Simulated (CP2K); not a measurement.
**GFN1-xTB run of COS (carbonyl sulfide)**

We compute energy and gradient of COS (carbonyl sulfide). The job is set up through an ASE script.

The results are computed with CP2K 2026.2.

**Experimental background.**

NIST CCCBDB quotes, for the gas: dipole moment 0.71 D.

How close the calculation comes is told at the end.

## (1) The structure to begin with

COS has 3 atoms, charge 0, and is taken as a singlet. SMILES: `O=C=S`. The coordinates come from a GFN2-xTB relaxation.

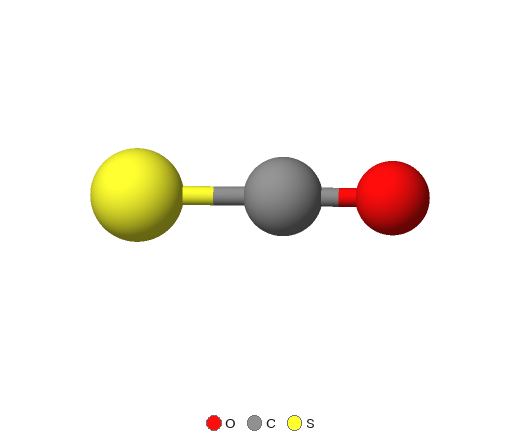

Viewed from a chosen angle; oxygen red, carbon grey, sulfur yellow.

## (2) Energy and gradient at GFN1-xTB

The input, job.py:

```python
import numpy as np
from ase import Atoms
from ase.calculators.cp2k import CP2K

atoms = Atoms(['O', 'C', 'S'],
              positions=[(0.917690, 0.682680, 0.579560),
                         (0.092740, 0.066300, 0.058350),
                         (-1.010430, -0.748980, -0.637910)])
atoms.set_cell([11.9, 11.4, 11.2])
atoms.center()
cp2k_input = """
&FORCE_EVAL
    METHOD Quickstep
    &DFT
        CHARGE 0
        MULTIPLICITY 1
        &QS
            METHOD XTB
            EPS_DEFAULT 1.0E-10
            &XTB
                GFN_TYPE 1
                CHECK_ATOMIC_CHARGES F
            &END XTB
        &END QS
        &POISSON
            PERIODIC NONE
            POISSON_SOLVER ANALYTIC
        &END POISSON
        # self-consistent field
        &SCF
            SCF_GUESS ATOMIC
            EPS_SCF 1.0E-07
            MAX_SCF 80
            ADDED_MOS 2
            &DIAGONALIZATION
                ALGORITHM STANDARD
            &END DIAGONALIZATION
            &MIXING
                METHOD BROYDEN_MIXING
                ALPHA 0.3
                NBUFFER 8
            &END MIXING
            &SMEAR ON
                METHOD FERMI_DIRAC
                ELECTRONIC_TEMPERATURE [K] 300
            &END SMEAR
        &END SCF
        &PRINT
            &MOMENTS
                PERIODIC F
                REFERENCE COM
                MAX_MOMENT 1
            &END MOMENTS
            &MO ON
                ENERGIES T
                OCCUPATION_NUMBERS T
                NDIGITS 6
                &EACH
                    QS_SCF 0
                &END EACH
                ADD_LAST NUMERIC
            &END MO
            &HIRSHFELD OFF
            &END HIRSHFELD
        &END PRINT
    &END DFT
    # structure
    &SUBSYS
    &END SUBSYS
&END FORCE_EVAL
"""
calc = CP2K(command="cp2k.psmp -s", label="qs", inp=cp2k_input, basis_set=None, basis_set_file=None, potential_file=None, pseudo_potential=None, xc=None, cutoff=None, max_scf=None, charge=None, uks=False,
            force_eval_method=None, print_level="LOW", poisson_solver=None, stress_tensor=False)
atoms.calc = calc
print("E / eV:", round(atoms.get_potential_energy(), 6))
forces = atoms.get_forces()
print(np.array2string(forces, precision=5, suppress_small=True))
print("largest force / (eV/A): %.4f" % np.linalg.norm(forces, axis=1).max())
```

Started as:

```bash
$ OMP_NUM_THREADS=1 python job.py
```

The program printed:

```text
E / eV: -285.669148
[[ 0.30497  0.21255  0.19143]
 [-0.22749 -0.14384 -0.1416 ]
 [-0.07748 -0.06872 -0.04984]]
largest force / (eV/A): 0.4181
```

qs.out, shortened:

```text
CP2K| version string:                                       CP2K version 2026.2
[...]
 GLOBAL| Method name                                                        CP2K
[...]
 GLOBAL| Run type                                                   ENERGY_FORCE
[...]
 *** WARNING in qs_kind_types.F:2330 :: Information provided in the input ***
 *** file regarding BASIS for KIND <O> will be ignored!                   ***
 *** WARNING in qs_kind_types.F:2330 :: Information provided in the input ***
 *** file regarding BASIS for KIND <C> will be ignored!                   ***
 *** WARNING in qs_kind_types.F:2330 :: Information provided in the input ***
 *** file regarding BASIS for KIND <S> will be ignored!                   ***
[...]
  *** SCF run converged in    23 steps ***
[...]
 ENERGY| Total FORCE_EVAL ( QS ) energy [hartree]            -10.498148477635905
[...]
```

Run time: 1.6 s. Hardware: 1 thread of Arm Neoverse N1, shared host; peak memory 0.14 GiB.

## (3) What came out

At GFN1-xTB:

| quantity | value |
| --- | --- |
| total energy | -10.49815 Eh |
| dipole moment (from atomic charges alone) | 1.15 D |
| HOMO energy | -13.06 eV |
| LUMO energy | -7.81 eV |
| HOMO–LUMO gap | 5.25 eV |
| dispersion energy | -1.58 kJ/mol |

**Reading.** The measured dipole moment is 0.71 D (NIST CCCBDB); the computed value is 0.44 D (61 %) too high.
